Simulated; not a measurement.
# TaNi3: a relaxation

The task: find the equilibrium cell of TaNi3.

Computed with an electronic-structure code (DFT PBE, scalar-relativistic, plane waves, PAW, unless a step's input says otherwise).

1 further run of the same task is left out (set aside as unsound or not needed).

## Step 1: The system as given

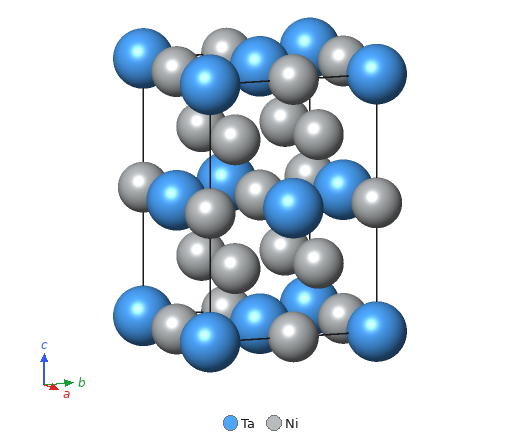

The starting structure, seen slightly off an axis (tantalum blue, nickel light grey). Atoms on the faces are drawn again on the opposite ones. The cell drawn here is the conventional one.

As a file:

```
CELL_PARAMETERS angstrom
0.00000 2.55115 3.70454
2.54639 0.00000 3.70454
2.54639 2.55115 0.00000
ATOMIC_POSITIONS crystal
Ta 0.00000 0.00000 0.00000
Ni 0.50000 0.50000 0.50000
Ni 0.25000 0.25000 0.25000
Ni 0.75000 0.75000 0.75000
```

Source of the structure: the Materials Project (structure only).

## Step 2: Quick check of gap, pressure and forces

The input, input.yaml:

```yaml
crystal:
  lattice:
    - [0.0, 2.5511481569, 3.7045443348]
    - [2.5463897099, 0.0, 3.7045443348]
    - [2.5463897099, 2.5511481569, 0.0]
  atoms:
    - { symbol: Ta, position: [0.0, 0.0, 0.0] }
    - { symbol: Ni, position: [0.5, 0.5, 0.5], spin: 2.0 }
    - { symbol: Ni, position: [0.25, 0.25, 0.25], spin: 2.0 }
    - { symbol: Ni, position: [0.75, 0.75, 0.75], spin: 2.0 }
basis:
  ecutwfc: 420
kpoints:
  mp_grid: { grid: [6, 6, 6] }
hamiltonian:
  xc: pbe
scf:
  occupations: { method: gaussian, width: 0.1 }
  lower_state_search: "off"
output:
  forces: true
  stress: true
  eigenvalues: true
  populations: true
magnetization:
  spin_polarized: true
```

Started as:

```bash
$ dft run input.yaml --threads 2 --pin off --max-ram 5120MiB --backend cpu --events-out ev --progress --plain --runs-dir out
```

The program printed, cut to the lines that bear on the results:

```text
Warning: RAYON_NUM_THREADS=2 ignored (pool sized by the plan → 2); use --threads N
[...]
Pseudopotentials: kind: paw
Pseudopotential: Ta, paw, valence charge 13, recommended cutoff 420 eV (normal), Ta.paw
Pseudopotential: Ni, paw, valence charge 18, recommended cutoff 420 eV (normal), Ni.paw
Functional definition: PBE
[...]
Crystal: 4 atoms, lattice volume = 48.131 Å³
Basis set: ecut = 420 eV, 953 PW (Γ), exchange–correlation on 64×64×50 points (8 copies of the dense FFT grid, shifted against one another)
Bands: 44, of which v1, the nominal top of the filled ones, is band 34 counted from 1 (33 counted from 0)
Symmetry: 8 space group operations
Space group: Fmmm (ITA 69), of the structure as read, at distance tolerance 3.6e-5 Å
Magnetic group: BNS 69.521 (UNI 619), of the structure as read, at distance tolerance 3.6e-5 Å
k-points: 46 of 216
[...]
Starting moments: Σ|m| = 6 μB on 3 of 4 sites
[...]
SCF iter   1: F=—  HF=-27452.046934 eV  |F-HF|=—  |Δ(HF+E_count)|=         —  Δρ=2.29e-1 (↑1.36e-1 ↓2.29e-1)  dr2=7.89e0  dr2_m=1.42e1  M=0.738 μB ∫|m|=1.666 μB  β_m=0.30  ethr=3.10e-3  ⟨swp⟩=5.7  Hψ=13040  notcnv=0  defer=42
[...]
spin=Collinear: Kerker preconditioning applied to the charge; magnetization (m = ρ↑ − ρ↓) channel mixes plain (no charge-response kernel on spin).
[...]
spin-set hold released at iteration 3 (the charge has settled, or the pull on large starting moments outlasts its swing): the magnetisation degrees of freedom join the quasi-Newton model from the next iteration; the mixer history was flushed
[...]
SCF iter  17: F=-27452.846813 eV  HF=-27452.846813 eV  |F-HF|=2.62e-10  |Δ(HF+E_count)|=   1.26e-9  Δρ=5.77e-7 (↑5.77e-7 ↓3.94e-7)  dr2=2.99e-10  dr2_m=2.49e-11  M=0.000 μB ∫|m|=0.000 μB  ethr=3.20e-11  ⟨swp⟩=2.0  Hψ=9691  notcnv=0
WARN: the starting moments were not kept: the SCF closed with an absolute magnetisation of 1.3e-5 μB, where they sum to 6 μB in size (3 sites). That is at most 0.1 of that sum. Measured as dr2_m measures the in/out step, that magnetisation stands 5.7e-11 eV from none, at or under the [...]
SCF converged after 17 iterations
Magnetization: 0.0000 μB (33.5000 up, 33.5000 down)
Absolute magnetization: 0.0000 μB (∫|ρ↑−ρ↓|, with the PAW one-centre terms)
Spin contamination: 0.0000 ħ² per cell (⟨S²⟩ above its minimum at these occupations)
Per-site moments (μB) at R_I (Å): [(3.2767438248224284e-6, 1.0503857553337501), (3.5561996414725557e-6, 1.0503857553337501), (1.4839549145053628e-6, 1.05038575533375), (1.48395491439129e-6, 1.05038575533375)]
Free energy (F): -27452.846813 eV
[...]
E sigma→0 (E₀):  -27452.839280 eV
Entropy (-TS):   -0.015065 eV (-3.766 meV/atom)
Fermi energy:    19.797306 eV
[...]
--- Forces (eV/Å), atoms counted from 1 ---
  atom   1  Ta     0.00000000     0.00000000     0.00000000
  atom   2  Ni     0.00000000     0.00000000     0.00000000
  atom   3  Ni     0.00000000     0.00000000     0.00000000
  atom   4  Ni     0.00000000     0.00000000     0.00000000
[...]
--- Stress (GPa, compression-positive) ---
        6.964808       0.000000       0.000000
        0.000000       6.463121       0.000000
        0.000000       0.000000       7.290875
  P = ⅓ Tr σ = 6.9063 GPa (69.063 kbar)
--- Band table (eV; the first three rows and the last of 92) ---
[...]
--- Löwdin populations: 4 sites ---
  site symbol       q [e]    m [muB]
     0     Ta     13.0453     0.0000
     1     Ni     17.7707     0.0000
     2     Ni     17.7109     0.0000
     3     Ni     17.7109     0.0000
  spilling = 0.011377 (of n_electrons = 67.000000)
```

Run time: 12 s. Hardware: 2 threads of Arm Neoverse V1, shared host; peak memory 0.44 GiB.

By site:

| atom | Löwdin electrons |
| --- | --- |
| Ta1 | 13.05 |
| Ni2 | 17.77 |
| Ni3 | 17.71 |
| Ni4 | 17.71 |

The Löwdin counts miss 0.76 of the 67 electrons, which the atomic orbitals do not span, so they are no charges.

From the probe: pressure 6.9 GPa, largest force 0.00 eV/Å, gap on this mesh none (metal). The gap decides the next run's mesh: 14×14×14 points.

[end of part 1 of 2]
